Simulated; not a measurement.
Geometry relaxation of Hf₈O₁₉ (part 1 of 4)

The run: geometry relaxation of Hf₈O₁₉ (slab, 27 atoms in the cell). Method and program: DFT PBE+D3(BJ), scalar-relativistic, plane waves, PAW, no spin polarisation.

The structure derives from an entry of the Crystallography Open Database. The input holds or restrains some coordinates. It belongs to a series of runs on one base structure; here: 1 O3 a cell, tilted, over a bridge O-Hf site.

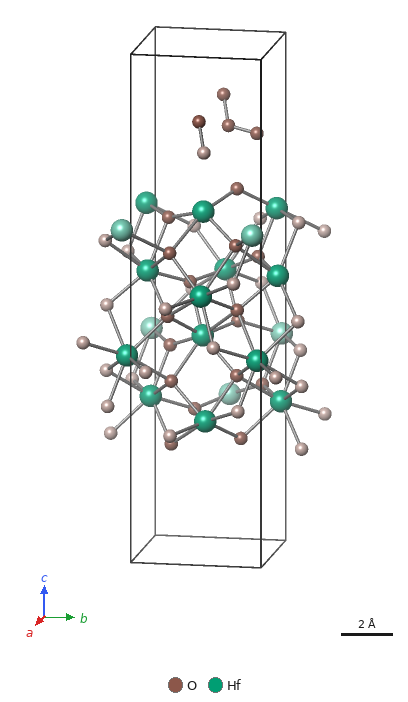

Fig. 1: The structure as given in the input (ball-and-stick view of the cell of the calculation, with the vacuum cut short, seen slightly off an axis; neighbours outside the cell are drawn fainter). An atom can appear more than once, as a periodic image.

Input file
```yaml
crystal:
  lattice:
    - [5.1260959497, 0.0, 0.0]
    - [0.0, 5.2021810367, 0.0]
    - [0.0, 0.0, 29.0269087171]
  atoms:
    - { symbol: O, position: [0.634792214, 0.2419181659, 0.2756063375] }
    - { symbol: O, position: [0.5361300047, 0.7580818341, 0.2831179084] }
    - { symbol: O, position: [0.1832406024, 0.3358219386, 0.3078692271] }
    - { symbol: Hf, position: [0.8445046142, 0.5424419734, 0.316897177] }
    - { symbol: Hf, position: [0.4118787138, 0.0424419734, 0.331964664] }
    - { symbol: O, position: [0.0731427257, 0.8358219386, 0.3409926139] }
    - { symbol: O, position: [0.7202533234, 0.2580818341, 0.3657439326] }
    - { symbol: O, position: [0.6215911141, 0.7419181659, 0.3732555036] }
    - { symbol: O, position: [0.2687017118, 0.1641780614, 0.3980068223] }
    - { symbol: Hf, position: [0.9299657236, 0.9575580266, 0.4070347722] }
    - { symbol: Hf, position: [0.4973398232, 0.4575580266, 0.4221022592] }
    - { symbol: O, position: [0.1586038351, 0.6641780614, 0.4311302091] }
    - { symbol: O, position: [0.8059421508, 0.2460644756, 0.4585304048] }
    - { symbol: O, position: [0.7067390629, 0.7615641028, 0.4669876561] }
    - { symbol: O, position: [0.3491442918, 0.3320972272, 0.489843088] }
    - { symbol: Hf, position: [0.017536824, 0.5413109571, 0.4960150977] }
    - { symbol: Hf, position: [0.5904579039, 0.0520260042, 0.5123072588] }
    - { symbol: O, position: [0.2455561648, 0.8350207947, 0.5243117966] }
    - { symbol: O, position: [0.8783700684, 0.2748950979, 0.5487631665] }
    - { symbol: O, position: [0.7865196878, 0.7638675764, 0.5591117587] }
    - { symbol: O, position: [0.4223972359, 0.1807702232, 0.580455873] }
    - { symbol: Hf, position: [0.1146507211, 0.9534605459, 0.5871486434] }
    - { symbol: Hf, position: [0.6193642493, 0.4853911014, 0.5981290165] }
    - { symbol: O, position: [0.3129571322, 0.6861992325, 0.6196041364] }
    - { symbol: O, position: [0.0114938612, 0.5258184532, 0.7374155105] }
    - { symbol: O, position: [0.1612267654, 0.591835946, 0.7005910587] }
    - { symbol: O, position: [0.2138039266, 0.8198298892, 0.6933288317] }
basis:
  ecutwfc: 420
kpoints:
  mp_grid: { grid: [3, 3, 1] }
hamiltonian:
  xc: pbe
  dispersion: d3bj
scf:
  occupations: { method: gaussian, width: 0.05 }
output:
  forces: true
  eigenvalues: true
  write_density: true
  write_potential: true
  elf: true
  volumetric_format: npy
relax:
  adjacent_minimum: "off"
  f_tol: 0.04
  max_steps: 100
  constraints: [{ sites: [0, 1, 2, 3, 4, 5, 6, 7, 8, 9, 10, 11] }]
efield:
  axis: 3
  dipole_correction: true
  ramp_width: 0.04
```

Launched with:
```bash
dft run input.yaml --threads 4 --pin off --max-ram 10240MiB --backend cpu --events-out ev --progress --plain --runs-dir out
```

Output
```
Engine: dft, x86_64-unknown-linux-gnu
Pseudopotentials: kind: paw
Pseudopotential: O, paw, valence charge 6, recommended cutoff 420 eV (normal), O.paw
Pseudopotential: Hf, paw, valence charge 26, recommended cutoff 420 eV (normal), Hf.paw
Functional definition: PBE
  parameter kappa = 0.804
  parameter beta = 0.06672455060314922
  exchange = pbe_x(kappa = kappa, mu = beta*pi^2/3)
  correlation = pbe_c(beta = beta)
Crystal: 27 atoms, lattice volume = 774.057 Å³
Basis set: ecut = 420 eV, 15177 PW (Γ), exchange–correlation on 72×72×400 points (8 copies of the dense FFT grid, shifted against one another)
Bands: 194, of which v1, the nominal top of the filled ones, is band 161 counted from 1 (160 counted from 0)
Symmetry: 1 space group operations
Space group: P1 (ITA 1), of the structure as read, at distance tolerance 9.2e-5 Å
k-points: 5 of 9 (time reversal used)
Non-local potential: O, projectors of the file, l = 0: 2, l = 1: 2, l = 2: 1
Non-local potential: Hf, projectors of the file, l = 0: 3, l = 1: 2, l = 2: 2, l = 3: 3
PAW form: soft (Blöchl's): semilocal exchange-correlation on the pseudo side does not see the compensation charge
PAW one-centre angular grid: O, 110 points (default); XC on 64 Gauss nodes
PAW one-centre angular grid: Hf, 590 points (default); XC on 64 Gauss nodes
Initial density: superposition of atomic densities (neutral atoms: chi_scale 0, normalization atom), corrected by the library's trained network
Initial wavefunctions: pseudopotential atomic-orbital guess
Functional: x = pbe(κ = 0.804, μ = 0.2195149727645171), c = pbe(β = 0.06672455060314922)
SCF iter   1: F=—  HF=-136579.178716 eV  |F-HF|=—  |Δ(HF+E_count)|=         —  Δρ=1.23e-2  dr2=4.39e0  ethr=1.77e-3  p=0.155 e·Å  D=3.63e-2 V/Å  ΔV_dip=-1.05 eV  dr2_dipole=2.38e0  V_vac-E_F(+/−)=7.18/8.23 eV  ⟨swp⟩=6.6  Hψ=3830  notcnv=0  defer=83
efield: sawtooth ramp at fractional position 0.9865 (placed from the atoms, in the widest stretch of the axis that holds none; the zero of the levels goes with the place), width 0.0400; the density the first Hamiltonian is built on has a dipole p = 0.155 e·Å; the dipole correction subtracts the counter field D = 3.63e-2 V/Å, which shifts the + side's vacuum level by -1.05 eV against the − side's; the planar-averaged density in the ramp window peaks in size at 1.2e-5 e/Å³
preconditioner: auto → LDOS  [insulator: Δε(μ)=0.073 eV  Ē_g=17.091 eV  σ=0.050 eV  W_gap=0.69  n_scr=156 (ndim 8)  ℏωp=23.3 eV  f_vac=0.559  D(μ)=7.44/eV (n_scr^D=32)  ε∞_Penn≈2.9  β→1.0]
SCF iter   2: F=—  HF=-136579.886326 eV  |F-HF|=—  |Δ(HF+E_count)|=   7.08e-1  Δρ=4.24e-2  dr2=4.69e1  ethr=1.36e-3  p=0.239 e·Å  D=5.60e-2 V/Å  ΔV_dip=-1.62 eV  dr2_dipole=2.73e1  V_vac-E_F(+/−)=6.58/8.20 eV  ⟨swp⟩=2.0  Hψ=1794  notcnv=0  defer=136  recentre
SCF iter   3: F=—  HF=-136579.083556 eV  |F-HF|=—  |Δ(HF+E_count)|=   8.03e-1  Δρ=9.81e-3  dr2=3.49e0  ethr=1.36e-3  p=0.141 e·Å  D=3.31e-2 V/Å  ΔV_dip=-0.96 eV  dr2_dipole=2.17e0  V_vac-E_F(+/−)=7.18/8.14 eV  ⟨swp⟩=3.0  Hψ=1745  notcnv=0  defer=125
SCF iter   4: F=—  HF=-136578.986826 eV  |F-HF|=—  |Δ(HF+E_count)|=   9.67e-2  Δρ=7.03e-3  dr2=1.64e0  ethr=1.08e-3  p=0.145 e·Å  D=3.39e-2 V/Å  ΔV_dip=-0.98 eV  dr2_dipole=9.73e-1  V_vac-E_F(+/−)=7.08/8.07 eV  ⟨swp⟩=2.0  Hψ=974  notcnv=0  defer=130
SCF iter   5: F=—  HF=-136578.922011 eV  |F-HF|=—  |Δ(HF+E_count)|=   6.48e-2  Δρ=5.21e-3  dr2=7.69e-1  ethr=5.09e-4  p=0.162 e·Å  D=3.78e-2 V/Å  ΔV_dip=-1.10 eV  dr2_dipole=3.76e-1  V_vac-E_F(+/−)=6.97/8.07 eV  ⟨swp⟩=2.0  Hψ=1030  notcnv=0  defer=136
SCF iter   6: F=—  HF=-136578.869256 eV  |F-HF|=—  |Δ(HF+E_count)|=   5.28e-2  Δρ=4.18e-3  dr2=6.54e-1  ethr=2.39e-4  p=0.204 e·Å  D=4.77e-2 V/Å  ΔV_dip=-1.38 eV  dr2_dipole=4.00e-1  V_vac-E_F(+/−)=6.76/8.14 eV  ⟨swp⟩=2.0  Hψ=1004  notcnv=0  defer=136
SCF iter   7: F=—  HF=-136578.868832 eV  |F-HF|=—  |Δ(HF+E_count)|=   4.24e-4  Δρ=1.34e-3  dr2=5.17e-2  ethr=2.03e-4  p=0.201 e·Å  D=4.71e-2 V/Å  ΔV_dip=-1.37 eV  dr2_dipole=5.07e-3  V_vac-E_F(+/−)=6.76/8.13 eV  ⟨swp⟩=2.0  Hψ=1027  notcnv=0  defer=133
SCF iter   8: F=—  HF=-136578.869817 eV  |F-HF|=—  |Δ(HF+E_count)|=   9.85e-4  Δρ=9.86e-4  dr2=2.44e-2  ethr=1.61e-5  p=0.206 e·Å  D=4.83e-2 V/Å  ΔV_dip=-1.40 eV  dr2_dipole=1.35e-2  V_vac-E_F(+/−)=6.73/8.13 eV  ⟨swp⟩=2.0  Hψ=1094  notcnv=0  defer=133
SCF iter   9: F=—  HF=-136578.871580 eV  |F-HF|=—  |Δ(HF+E_count)|=   1.76e-3  Δρ=4.93e-4  dr2=2.60e-3  ethr=7.57e-6  p=0.206 e·Å  D=4.81e-2 V/Å  ΔV_dip=-1.40 eV  dr2_dipole=4.02e-4  V_vac-E_F(+/−)=6.73/8.13 eV  ⟨swp⟩=2.0  Hψ=1007  notcnv=0  defer=133
SCF iter  10: F=—  HF=-136578.872388 eV  |F-HF|=—  |Δ(HF+E_count)|=   8.08e-4  Δρ=3.82e-4  dr2=1.77e-3  ethr=8.07e-7  p=0.206 e·Å  D=4.82e-2 V/Å  ΔV_dip=-1.40 eV  dr2_dipole=6.28e-4  V_vac-E_F(+/−)=6.73/8.13 eV  ⟨swp⟩=2.0  Hψ=1249  notcnv=0  defer=133
SCF iter  11: F=—  HF=-136578.872551 eV  |F-HF|=—  |Δ(HF+E_count)|=   1.63e-4  Δρ=3.38e-4  dr2=2.35e-3  ethr=5.48e-7  p=0.206 e·Å  D=4.83e-2 V/Å  ΔV_dip=-1.40 eV  dr2_dipole=1.36e-3  V_vac-E_F(+/−)=6.73/8.13 eV  ⟨swp⟩=2.0  Hψ=845  notcnv=0  defer=133
SCF iter  12: F=—  HF=-136578.872634 eV  |F-HF|=—  |Δ(HF+E_count)|=   8.28e-5  Δρ=2.64e-4  dr2=1.20e-3  ethr=5.48e-7  p=0.205 e·Å  D=4.80e-2 V/Å  ΔV_dip=-1.39 eV  dr2_dipole=5.29e-4  V_vac-E_F(+/−)=6.73/8.13 eV  ⟨swp⟩=2.0  Hψ=843  notcnv=0  defer=133
SCF iter  13: F=—  HF=-136578.872710 eV  |F-HF|=—  |Δ(HF+E_count)|=   7.62e-5  Δρ=1.47e-4  dr2=6.36e-4  ethr=3.72e-7  p=0.206 e·Å  D=4.82e-2 V/Å  ΔV_dip=-1.40 eV  dr2_dipole=3.99e-4  V_vac-E_F(+/−)=6.73/8.13 eV  ⟨swp⟩=2.0  Hψ=842  notcnv=0  defer=133
SCF iter  14: F=—  HF=-136578.872727 eV  |F-HF|=—  |Δ(HF+E_count)|=   1.78e-5  Δρ=1.06e-4  dr2=2.99e-4  ethr=1.98e-7  p=0.206 e·Å  D=4.81e-2 V/Å  ΔV_dip=-1.40 eV  dr2_dipole=1.79e-4  V_vac-E_F(+/−)=6.73/8.13 eV  ⟨swp⟩=1.2  Hψ=865  notcnv=0  defer=133
SCF iter  15: F=-136578.872733 eV  HF=-136578.872745 eV  |F-HF|=1.20e-5  |Δ(HF+E_count)|=   1.71e-5  Δρ=5.09e-5  dr2=2.86e-5  ethr=1.24e-8  p=0.206 e·Å  D=4.81e-2 V/Å  ΔV_dip=-1.40 eV  dr2_dipole=1.00e-5  V_vac-E_F(+/−)=6.73/8.13 eV  ⟨swp⟩=23.4  Hψ=11484  notcnv=0
SCF 1 converged in 15 iterations: F = -136578.872733 eV  dr2 = 2.86e-5
  Residual-converged pass: ⟨swp⟩=1.0  Hψ=990  notcnv=0  max |occ|·‖R‖ = 7.1e-9 eV (tolerance 1.0e-8 eV)  dr2=2.86e-5  dr2_onsite=1.06e-6  max |Δocc| = 1.1e-11
  greatest PAW one-centre occupation: 0.999 electrons in one spin orbital (limit 2), on the Hf atom at site 15 (counted from 0), in its partial waves of l = 0
relax step   1: F+E_penalty+E_count = -136578.87273262 eV  Δ(F+E_penalty+E_count) = +0.000e0 eV  max|allowed force component| = 2.825e0 eV/Å  Δτ_max = 0.0000 Å  (15 SCF iters, dr2 threshold 4.00e-5 eV, accepted)
Initial density: handed on by an earlier stage of this run
Initial wavefunctions: those handed on with the density
iter 1 solved again at ethr=1.77e-4 eV; its pass at ethr=3.10e-3 eV (dr2=5.71e-1 eV) is discarded
SCF iter   1: F=—  HF=-136579.350717 eV  |F-HF|=—  |Δ(HF+E_count)|=         —  Δρ=1.58e-2  dr2=5.79e-1  ethr=1.77e-4  p=0.206 e·Å  D=4.81e-2 V/Å  ΔV_dip=-1.40 eV  dr2_dipole=4.21e-2  V_vac-E_F(+/−)=6.74/8.13 eV  ⟨swp⟩=2.0  Hψ=3702  notcnv=0  defer=111
efield: sawtooth ramp at fractional position 0.9865 (handed on by an earlier solve), width 0.0400; the density the first Hamiltonian is built on has a dipole p = 0.206 e·Å; the dipole correction subtracts the counter field D = 4.81e-2 V/Å, which shifts the + side's vacuum level by -1.40 eV against the − side's; the planar-averaged density in the ramp window peaks in size at 2.4e-6 e/Å³
preconditioner: auto → LDOS  [metal: Δε(μ)=0.008 eV  Ē_g=17.082 eV  σ=0.050 eV  W_gap=0.09  n_scr=156 (ndim 8)  ℏωp=23.3 eV  f_vac=0.562  D(μ)=15.82/eV (n_scr^D=96)  β→1.0]
SCF iter   2: F=—  HF=-136579.291117 eV  |F-HF|=—  |Δ(HF+E_count)|=   5.96e-2  Δρ=5.16e-3  dr2=1.61e-1  ethr=1.77e-4  p=0.199 e·Å  D=4.65e-2 V/Å  ΔV_dip=-1.35 eV  dr2_dipole=3.32e-2  V_vac-E_F(+/−)=6.77/8.12 eV  ⟨swp⟩=2.8  Hψ=1589  notcnv=0  defer=111
SCF iter   3: F=—  HF=-136579.281882 eV  |F-HF|=—  |Δ(HF+E_count)|=   9.24e-3  Δρ=2.58e-3  dr2=4.13e-2  ethr=4.99e-5  p=0.201 e·Å  D=4.69e-2 V/Å  ΔV_dip=-1.36 eV  dr2_dipole=1.18e-3  V_vac-E_F(+/−)=6.76/8.12 eV  ⟨swp⟩=2.0  Hψ=1700  notcnv=0  defer=130
SCF iter   4: F=—  HF=-136579.284524 eV  |F-HF|=—  |Δ(HF+E_count)|=   2.64e-3  Δρ=2.01e-3  dr2=2.79e-2  ethr=1.28e-5  p=0.201 e·Å  D=4.70e-2 V/Å  ΔV_dip=-1.36 eV  dr2_dipole=5.69e-6  V_vac-E_F(+/−)=6.76/8.13 eV  ⟨swp⟩=2.0  Hψ=1703  notcnv=0  defer=130
SCF iter   5: F=—  HF=-136579.285106 eV  |F-HF|=—  |Δ(HF+E_count)|=   5.82e-4  Δρ=1.54e-3  dr2=1.58e-2  ethr=8.68e-6  p=0.201 e·Å  D=4.71e-2 V/Å  ΔV_dip=-1.37 eV  dr2_dipole=7.42e-4  V_vac-E_F(+/−)=6.76/8.12 eV  ⟨swp⟩=2.0  Hψ=1567  notcnv=0  defer=130
SCF iter   6: F=—  HF=-136579.288752 eV  |F-HF|=—  |Δ(HF+E_count)|=   3.65e-3  Δρ=1.04e-3  dr2=7.63e-3  ethr=4.90e-6  p=0.203 e·Å  D=4.75e-2 V/Å  ΔV_dip=-1.38 eV  dr2_dipole=1.76e-4  V_vac-E_F(+/−)=6.75/8.13 eV  ⟨swp⟩=2.0  Hψ=1579  notcnv=0  defer=129
SCF iter   7: F=—  HF=-136579.289250 eV  |F-HF|=—  |Δ(HF+E_count)|=   4.98e-4  Δρ=4.44e-4  dr2=2.06e-3  ethr=2.37e-6  p=0.204 e·Å  D=4.78e-2 V/Å  ΔV_dip=-1.39 eV  dr2_dipole=1.10e-7  V_vac-E_F(+/−)=6.74/8.13 eV  ⟨swp⟩=2.0  Hψ=1481  notcnv=0  defer=129
SCF iter   8: F=—  HF=-136579.289448 eV  |F-HF|=—  |Δ(HF+E_count)|=   1.98e-4  Δρ=2.33e-4  dr2=7.77e-4  ethr=6.40e-7  p=0.205 e·Å  D=4.80e-2 V/Å  ΔV_dip=-1.39 eV  dr2_dipole=1.12e-5  V_vac-E_F(+/−)=6.73/8.13 eV  ⟨swp⟩=2.4  Hψ=1577  notcnv=0  defer=129
SCF iter   9: F=—  HF=-136579.289523 eV  |F-HF|=—  |Δ(HF+E_count)|=   7.58e-5  Δρ=1.33e-4  dr2=2.53e-4  ethr=2.41e-7  p=0.206 e·Å  D=4.81e-2 V/Å  ΔV_dip=-1.40 eV  dr2_dipole=4.23e-5  V_vac-E_F(+/−)=6.73/8.13 eV  ⟨swp⟩=2.0  Hψ=1470  notcnv=0  defer=129
SCF iter  10: F=—  HF=-136579.289581 eV  |F-HF|=—  |Δ(HF+E_count)|=   5.71e-5  Δρ=9.44e-5  dr2=1.09e-4  ethr=7.85e-8  p=0.206 e·Å  D=4.82e-2 V/Å  ΔV_dip=-1.40 eV  dr2_dipole=2.01e-5  V_vac-E_F(+/−)=6.73/8.13 eV  ⟨swp⟩=2.0  Hψ=1434  notcnv=0  defer=129
SCF iter  11: F=-136579.289620 eV  HF=-136579.289624 eV  |F-HF|=3.81e-6  |Δ(HF+E_count)|=   4.37e-5  Δρ=6.56e-5  dr2=4.53e-5  ethr=3.11e-8  p=0.206 e·Å  D=4.82e-2 V/Å  ΔV_dip=-1.40 eV  dr2_dipole=7.49e-6  V_vac-E_F(+/−)=6.73/8.13 eV  ⟨swp⟩=23.6  Hψ=11087  notcnv=0
SCF 2 converged in 11 iterations: F = -136579.289620 eV  dr2 = 4.53e-5
[... from here on the iterations of each SCF are left out, up to the last one ...]
relax step   2: F+E_penalty+E_count = -136579.28962044 eV  Δ(F+E_penalty+E_count) = -4.169e-1 eV  max|allowed force component| = 1.424e0 eV/Å  Δτ_max = 0.1995 Å  (11 SCF iters, dr2 threshold 1.00e-4 eV, accepted)
[... from here on the SCF iterations and repeated set-up lines of each step are left out, up to the last step ...]
SCF 3 converged in 16 iterations: F = -136579.447357 eV  dr2 = 6.82e-5
relax step   3: F+E_penalty+E_count = -136579.44735728 eV  Δ(F+E_penalty+E_count) = -1.577e-1 eV  max|allowed force component| = 2.057e0 eV/Å  Δτ_max = 0.1908 Å  (16 SCF iters, dr2 threshold 1.00e-4 eV, accepted)
SCF 4 converged in 18 iterations: F = -136579.601034 eV  dr2 = 5.81e-6
relax step   4: F+E_penalty+E_count = -136579.60103382 eV  Δ(F+E_penalty+E_count) = -1.537e-1 eV  max|allowed force component| = 3.239e0 eV/Å  Δτ_max = 0.1997 Å  (18 SCF iters, dr2 threshold 1.00e-4 eV, accepted)
SCF 5 converged in 13 iterations: F = -136579.906360 eV  dr2 = 4.77e-5
relax step   5: F+E_penalty+E_count = -136579.90636023 eV  Δ(F+E_penalty+E_count) = -3.053e-1 eV  max|allowed force component| = 1.924e0 eV/Å  Δτ_max = 0.1993 Å  (13 SCF iters, dr2 threshold 1.00e-4 eV, accepted)
SCF 6 converged in 13 iterations: F = -136580.241820 eV  dr2 = 5.53e-5
relax step   6: F+E_penalty+E_count = -136580.24181982 eV  Δ(F+E_penalty+E_count) = -3.355e-1 eV  max|allowed force component| = 1.500e0 eV/Å  Δτ_max = 0.1951 Å  (13 SCF iters, dr2 threshold 1.00e-4 eV, accepted)
SCF 7 converged in 15 iterations: F = -136580.689844 eV  dr2 = 5.29e-5
relax step   7: F+E_penalty+E_count = -136580.68984372 eV  Δ(F+E_penalty+E_count) = -4.480e-1 eV  max|allowed force component| = 2.018e0 eV/Å  Δτ_max = 0.1988 Å  (15 SCF iters, dr2 threshold 1.00e-4 eV, accepted)
SCF 8 converged in 13 iterations: F = -136581.307159 eV  dr2 = 4.78e-5
relax step   8: F+E_penalty+E_count = -136581.30715949 eV  Δ(F+E_penalty+E_count) = -6.173e-1 eV  max|allowed force component| = 2.717e0 eV/Å  Δτ_max = 0.1951 Å  (13 SCF iters, dr2 threshold 1.00e-4 eV, accepted)
SCF 9 converged in 18 iterations: F = -136582.062309 eV  dr2 = 6.18e-5
relax step   9: F+E_penalty+E_count = -136582.06230906 eV  Δ(F+E_penalty+E_count) = -7.551e-1 eV  max|allowed force component| = 2.770e0 eV/Å  Δτ_max = 0.1951 Å  (18 SCF iters, dr2 threshold 1.00e-4 eV, accepted)
SCF 10 converged in 16 iterations: F = -136582.786311 eV  dr2 = 1.64e-5
relax step  10: F+E_penalty+E_count = -136582.78631068 eV  Δ(F+E_penalty+E_count) = -7.240e-1 eV  max|allowed force component| = 2.189e0 eV/Å  Δτ_max = 0.1945 Å  (16 SCF iters, dr2 threshold 1.00e-4 eV, accepted)
SCF 11 converged in 16 iterations: F = -136583.481055 eV  dr2 = 2.54e-5
relax step  11: F+E_penalty+E_count = -136583.48105548 eV  Δ(F+E_penalty+E_count) = -6.947e-1 eV  max|allowed force component| = 1.438e0 eV/Å  Δτ_max = 0.1951 Å  (16 SCF iters, dr2 threshold 1.00e-4 eV, accepted)
SCF 12 converged in 16 iterations: F = -136583.983506 eV  dr2 = 9.17e-5
relax step  12: F+E_penalty+E_count = -136583.98350607 eV  Δ(F+E_penalty+E_count) = -5.025e-1 eV  max|allowed force component| = 1.205e0 eV/Å  Δτ_max = 0.1912 Å  (16 SCF iters, dr2 threshold 1.00e-4 eV, accepted)
SCF 13 converged in 18 iterations: F = -136584.358590 eV  dr2 = 5.20e-5
relax step  13: F+E_penalty+E_count = -136584.35858982 eV  Δ(F+E_penalty+E_count) = -3.751e-1 eV  max|allowed force component| = 8.495e-1 eV/Å  Δτ_max = 0.1950 Å  (18 SCF iters, dr2 threshold 1.00e-4 eV, accepted)
SCF 14 converged in 19 iterations: F = -136584.672781 eV  dr2 = 2.28e-5
relax step  14: F+E_penalty+E_count = -136584.67278071 eV  Δ(F+E_penalty+E_count) = -3.142e-1 eV  max|allowed force component| = 6.457e-1 eV/Å  Δτ_max = 0.1948 Å  (19 SCF iters, dr2 threshold 1.00e-4 eV, accepted)
SCF 15 converged in 19 iterations: F = -136584.868287 eV  dr2 = 7.39e-5
relax step  15: F+E_penalty+E_count = -136584.86828694 eV  Δ(F+E_penalty+E_count) = -1.955e-1 eV  max|allowed force component| = 3.627e-1 eV/Å  Δτ_max = 0.1949 Å  (19 SCF iters, dr2 threshold 1.00e-4 eV, accepted)
SCF 16 converged in 17 iterations: F = -136584.965981 eV  dr2 = 3.22e-5
```

Cost: the PBE+D3(BJ) relaxation behind this (27 atoms in its input) took 18 min of wall time on 4 threads of Intel Xeon 6975P-C (Granite Rapids), with a peak memory of 3.2 GiB. The host was shared, and the program was a development build.
